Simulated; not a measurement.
# Ge₂H₃ (doublet): trial inputs and their diagnosis

3 inputs are run for Ge₂H₃ (doublet) as typed; the log has to tell whether the result can be used and what must change.

The runs use an electronic-structure code, Gaussian basis; the settings change from run to run.

15 further runs of the same task are left out: 6 that didn't finish, 9 set aside as unsound or not needed.

**1. What is computed**

The geometry is a PBE0/def2-TZVP stationary point (not a proven minimum). No spin-orbit coupling is included. The filled d shell of Ge may be among the frozen orbitals whatever the setting's name suggests; the logs give the count.

5 atoms, charge 0, spin multiplicity 2.

Atoms are counted from 1 here; the program's logs count them from 0.

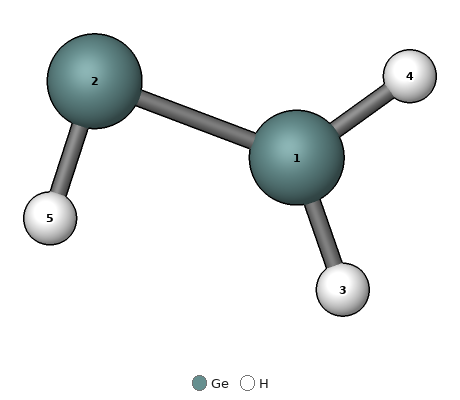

The geometry (germanium teal, hydrogen white); atoms are numbered from 1 in the order of the file.

**2. Input 1**

File in.yaml:

```yaml
crystal:
  periodic: [false, false, false]
  atoms:
    - {symbol: Ge, position_ang: [0.000000, 0.013184, 1.181237]}
    - {symbol: Ge, position_ang: [0.000000, -0.034339, -1.223364]}
    - {symbol: H, position_ang: [0.000000, 1.219299, 2.151804]}
    - {symbol: H, position_ang: [0.000000, -1.255242, 2.068613]}
    - {symbol: H, position_ang: [0.000000, 1.560523, -1.184463]}
basis:
  gaussian: {orbitals: cc-pVDZ}
magnetization: {spin_polarized: false, initial_magnetization: 1}
correlation: {active_space: {window: {electrons: 3, orbitals: 3}, places: [1, 2]}}
```

On the command line:

```bash
> dft run in.yaml --threads 1 --pin off --events-out ev --progress --plain --max-ram 2393MiB
```

The log of the run:

```text
Error: invalid value for `correlation.active_space`: name one of window, places and ras
```

It took 0.03 s on 1 thread of Arm Neoverse V2, shared host.

Diagnosis: The run was refused. The active space is defined twice. To mend it, keep one definition.

**3. Input 2**

File in.yaml:

```yaml
crystal:
  periodic: [false, false, false]
  atoms:
    - {symbol: Ge, position_ang: [0.000000, 0.013184, 1.181237]}
    - {symbol: Ge, position_ang: [0.000000, -0.034339, -1.223364]}
    - {symbol: H, position_ang: [0.000000, 1.219299, 2.151804]}
    - {symbol: H, position_ang: [0.000000, -1.255242, 2.068613]}
    - {symbol: H, position_ang: [0.000000, 1.560523, -1.184463]}
basis:
  gaussian: {orbitals: cc-pVDZ}
magnetization: {spin_polarized: true, initial_magnetization: 9}
correlation: {method: ccsd_t, electrons: outside_noble_gas}
scf: {lower_state_search: off}
output: {forces: true}
```

The command is unchanged.

The log of the run, shortened:

```text
Functional definition: HF
  name "HF"
  cite "Fock, Z. Phys. 61, 126 (1930) doi:10.1007/BF01340294"
  parent pbe
[...]
785 factors; integrals over basis functions are off by at most 1.2e-3 eV
[...]
mean field -112968.79871329 eV, -4151.5267797113 hartree, gradient 2.7e-6 eV, S^2 24.771177; 0 other end points of the search recorded, 0 dependent functions left out
28 core orbitals not correlated: weight in the atoms' cores, before any rotation towards them, 0.999 or more for the frozen orbitals, at most 0.001 for the correlated occupied ones
reference -112968.79871329 eV, -4151.5267797113 hartree; 10, 1 occupied and 31, 40 virtual orbitals, 785 factors
second order -2.30330014 eV of doubles, -0.00000000 eV of singles
cycle   1  -2.75488096 eV  change   -4.5e-1 eV  update   6.8e-2
[...]
cycle  21  -3.01564747 eV  change    2.7e-7 eV  update   2.5e-7
perturbative correction -0.09447001 eV, -0.0034717089 hartree
[...]
Total energy: -112971.90883077 eV, -4151.6410744205 hartree
Atom 0 at     0.000000     0.013184     1.181237 Å, force    -0.000000     3.290905    -4.293125 eV/Å
Atom 1 at     0.000000    -0.034339    -1.223364 Å, force    -0.000000    -9.082994    -5.893538 eV/Å
Atom 2 at     0.000000     1.219299     2.151804 Å, force    -0.000000     2.767826     4.617576 eV/Å
Atom 3 at     0.000000    -1.255242     2.068613 Å, force    -0.000000    -5.418859     5.228346 eV/Å
Atom 4 at     0.000000     1.560523    -1.184463 Å, force    -0.000000     8.443122     0.340742 eV/Å
Dipole moment:     0.000000     0.214217     0.424936 e Å
Checks for a lower state left out: starts, cluster_reference, orbital_swaps, neighbouring_geometries, increment
```

It took 8.5 s on 1 thread of Arm Neoverse V2, shared host.

Diagnosis: The run converged, which proves nothing about the input. Far too many unpaired electrons are asked for. Its energy belongs to the state of multiplicity 10, not to the doublet that was meant. To mend it, set initial_magnetization to that of the wanted state.

**4. Input 3**

File in.yaml:

```yaml
crystal:
  periodic: [false, false, false]
  atoms:
    - {symbol: Ge, position_ang: [0.000000, 0.013184, 1.181237]}
    - {symbol: Ge, position_ang: [0.000000, -0.034339, -1.223364]}
    - {symbol: H, position_ang: [0.000000, 1.219299, 2.151804]}
    - {symbol: H, position_ang: [0.000000, -1.255242, 2.068613]}
    - {symbol: H, position_ang: [0.000000, 1.560523, -1.184463]}
basis:
  gaussian: {orbitals: 6-31G, fitting: {mean_field: def2-universal-jkfit}}
magnetization: {spin_polarized: true, initial_magnetization: 7}
correlation: {method: ccsd_t, electrons: outside_noble_gas, diis_vectors: 12}
output: {forces: true}
```

Same command.

The log of the run, shortened:

```text
Functional definition: HF
  name "HF"
  cite "Fock, Z. Phys. 61, 126 (1930) doi:10.1007/BF01340294"
  parent pbe
[...]
586 factors; integrals over basis functions are off by at most 9.6e-2 eV
[...]
mean field -112960.09576767 eV, -4151.2069523591 hartree, gradient 9.2e-7 eV, S^2 15.785894; 6 other end points of the search recorded, 0 dependent functions left out
determinant -112960.09576767 eV, -4151.2069523591 hartree, with singles and doubles -112962.27050697 eV, -4151.2868725540 hartree
determinant -112958.88237878 eV, -4151.1623611398 hartree, with singles and doubles -112961.03763499 eV, -4151.2415653447 hartree
determinant -112957.36121591 eV, -4151.1064594354 hartree, with singles and doubles -112959.77412284 eV, -4151.1951321296 hartree
28 core orbitals not correlated: weight in the atoms' cores, before any rotation towards them, 0.997 or more for the frozen orbitals, at most 0.002 for the correlated occupied ones
reference -112960.09576767 eV, -4151.2069523591 hartree; 9, 2 occupied and 27, 34 virtual orbitals, 586 factors
second order -1.46124398 eV of doubles, -0.00000000 eV of singles
cycle   1  -2.18668854 eV  change   -2.0e-1 eV  update   1.8e-2
[...]
cycle  17  -2.20314218 eV  change    8.9e-8 eV  update   3.3e-7
perturbative correction -0.05796245 eV, -0.0021300807 hartree
[...]
Total energy: -112962.35687230 eV, -4151.2900464216 hartree
Atom 0 at     0.000000     0.013184     1.181237 Å, force    -0.000000     0.992162    -4.035741 eV/Å
Atom 1 at     0.000000    -0.034339    -1.223364 Å, force     0.000000    -2.365197    -4.384664 eV/Å
Atom 2 at     0.000000     1.219299     2.151804 Å, force     0.000000     2.267501     3.762181 eV/Å
Atom 3 at     0.000000    -1.255242     2.068613 Å, force     0.000000    -4.277563     5.634323 eV/Å
Atom 4 at     0.000000     1.560523    -1.184463 Å, force    -0.000000     3.383097    -0.976099 eV/Å
Dipole moment:    -0.000000     0.188260     0.495895 e Å
```

Wall time 12 s (1 thread of Arm Neoverse V2, shared host).

Diagnosis: The run converged, which proves nothing about the input. Far too many unpaired electrons are asked for. Its energy belongs to the state of multiplicity 8, not to the doublet that was meant. Fix: set initial_magnetization to that of the wanted state.

**5. Summary**

| input | level | ended | cause | time |
| --- | --- | --- | --- | --- |
| 1 | CASSCF(3,3)/cc-pVDZ | refused | the active space is defined twice | 0.03 s |
| 2 | CCSD(T) on UHF/cc-pVDZ | converged | far too many unpaired electrons are asked for | 8.5 s |
| 3 | CCSD(T) on UHF/6-31G | converged | far too many unpaired electrons are asked for | 12 s |

1 refused, 2 converged. The input that converges on a wrong geometry or spin is the dangerous one: no error points at it, so geometry and ⟨S²⟩ have to be checked.
